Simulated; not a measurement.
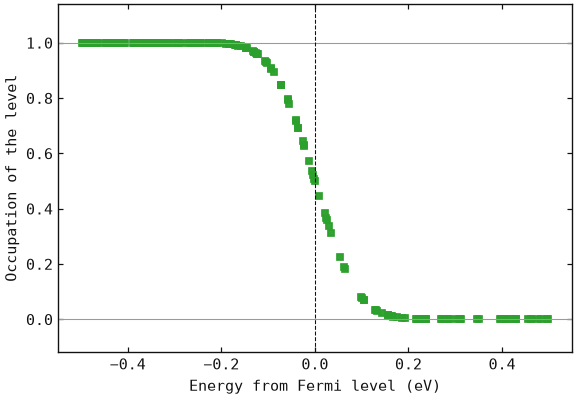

Occupations of the one-electron levels of the k mesh against their energy, from a run on CrRu, space group P-6m2, 2 atoms in the cell, with the program.

Question: Name the smearing function and its width.

Answer: Gaussian smearing with a width of 0.1 eV. The occupations stay between 0 and 1 and die off fast, as an error function; the slope at the Fermi level is 1/(√π × width).

Cost: the run behind this (2 atoms in its input) needed 40 s of wall time on one thread of Arm Neoverse V1. The host was shared, so the time is rough. The program was a development build.
